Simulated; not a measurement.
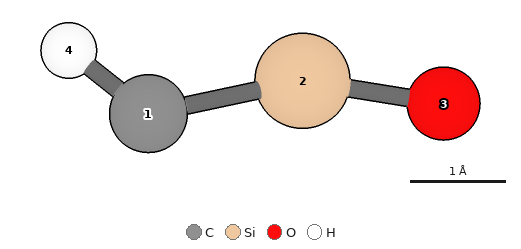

The input geometry (ball-and-stick view, seen at a tilt; atoms are numbered from 1 in the order of the input).

## Run report: CHOSi, single-point calculation

- system: CHOSi, multiplicity 2, SMILES [CH]=[Si]=O
- method: UHF-CCSD(T), frozen core/def2-TZVPP

The geometry is a minimum found at another level. The geometry comes from this level: PBE0-D4/def2-TZVP.

Input file:
```yaml
crystal:
  periodic: [false, false, false]
  atoms:
    - {symbol: C, position_ang: [-0.817041, 0.306040, -0.616633]}
    - {symbol: Si, position_ang: [0.463264, -0.308782, 0.377183]}
    - {symbol: O, position_ang: [1.253528, -1.356420, 1.127075]}
    - {symbol: H, position_ang: [-0.899762, 1.359161, -0.887625]}
basis:
  gaussian: {orbitals: def2-TZVPP}
magnetization: {spin_polarized: true, initial_magnetization: 1}
correlation: {method: ccsd_t}
scf: {omitted_lower_state_checks: [cluster_reference]}
```

Hardware: 2 threads of Arm Neoverse V2, 23 GiB of memory available, shared host.

Command:
```bash
dft run in.yaml --threads 2 --pin off --events-out ev --progress --plain --max-ram 4352MiB
```

Output:
```
Functional definition: HF
  name "HF"
  cite "Fock, Z. Phys. 61, 126 (1930) doi:10.1007/BF01340294"
  parent pbe
  exchange = exact_x
  correlation = 0
these checks for a lower state are left out or cut short: cluster_reference
722 factors; integrals over basis functions are off by at most 1.1e-3 eV
mean field evaluation 1: about -10939.2904 eV, gradient 3.2e1 eV
mean field evaluation 2: about -10939.2933 eV, gradient 3.2e1 eV
mean field evaluation 4: about -10943.4603 eV, gradient 3.0e0 eV
mean field evaluation 8: about -10943.5515 eV, gradient 3.5e-1 eV
mean field evaluation 16: about -10943.8321 eV, gradient 5.9e-3 eV
mean field evaluation 32: about -10943.8321 eV, gradient 1.3e-2 eV
mean field evaluation 64: about -10943.5559 eV, gradient 1.6e-1 eV
mean field evaluation 96: about -10943.5564 eV, gradient 3.6e-1 eV
mean field -10943.83213493 eV, -402.1784129629 hartree, gradient 1.7e-6 eV, S^2 1.306523; 11 other end points of the search recorded, 0 dependent functions left out
7 core orbitals not correlated: weight in the atoms' cores, before any rotation towards them, 1.000 or more for the frozen orbitals, at most 0.000 for the correlated occupied ones
reference -10943.83213493 eV, -402.1784129629 hartree; 8, 7 occupied and 103, 104 virtual orbitals, 722 factors
second order -12.23914360 eV of doubles, -0.00000000 eV of singles
cycle   1  -12.12797855 eV  change    1.1e-1 eV  update   1.4e-1
cycle   2  -12.59849759 eV  change   -4.7e-1 eV  update   6.9e-2
cycle   3  -12.88009045 eV  change   -2.8e-1 eV  update   5.5e-2
cycle   4  -12.95669387 eV  change   -7.7e-2 eV  update   3.4e-2
cycle   5  -13.01893767 eV  change   -6.2e-2 eV  update   2.3e-2
cycle   6  -13.06134431 eV  change   -4.2e-2 eV  update   1.2e-2
cycle   7  -13.07782548 eV  change   -1.6e-2 eV  update   6.7e-3
cycle   8  -13.08311872 eV  change   -5.3e-3 eV  update   3.0e-3
cycle   9  -13.08522387 eV  change   -2.1e-3 eV  update   1.6e-3
cycle  10  -13.08479731 eV  change    4.3e-4 eV  update   8.4e-4
cycle  11  -13.08509531 eV  change   -3.0e-4 eV  update   4.4e-4
cycle  12  -13.08575448 eV  change   -6.6e-4 eV  update   2.3e-4
cycle  13  -13.08563555 eV  change    1.2e-4 eV  update   1.2e-4
cycle  14  -13.08582530 eV  change   -1.9e-4 eV  update   5.8e-5
cycle  15  -13.08578173 eV  change    4.4e-5 eV  update   3.2e-5
cycle  16  -13.08578119 eV  change    5.4e-7 eV  update   1.5e-5
cycle  17  -13.08579718 eV  change   -1.6e-5 eV  update   9.3e-6
cycle  18  -13.08580985 eV  change   -1.3e-5 eV  update   6.3e-6
cycle  19  -13.08582015 eV  change   -1.0e-5 eV  update   3.6e-6
cycle  20  -13.08582963 eV  change   -9.5e-6 eV  update   2.3e-6
```

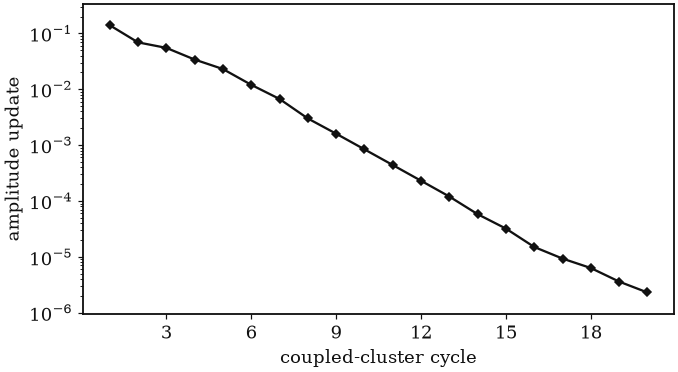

Convergence of the coupled-cluster equations: amplitude update against the coupled-cluster cycle. The residual falls at every step.

```
perturbative correction -0.72268554 eV, -0.0265582037 hartree
Total energy: -10957.64065010 eV, -402.6858665358 hartree
Checks for a lower state left out: cluster_reference
```

Results in brief:

```json
{"quantity": "outcome", "value": "converged"}
{"quantity": "total energy", "value": "−10957.6407 eV"}
{"quantity": "mean-field energy", "value": "−10943.8321 eV"}
{"quantity": "CCSD correlation", "value": "−13.0858 eV"}
{"quantity": "(T) correction", "value": "−0.7227 eV"}
{"quantity": "T1 diagnostic", "value": "0.073"}
{"quantity": "⟨S²⟩", "value": "1.307"}
{"quantity": "SCF solution under orbital rotations", "value": "stable"}
{"quantity": "wall time", "value": "23 s (CPU time 45 s)"}
{"quantity": "peak memory", "value": "0.99 GiB"}
```

Remarks:

⟨S²⟩ is 1.31 against 0.75 for a pure state: the solution is spin-contaminated.
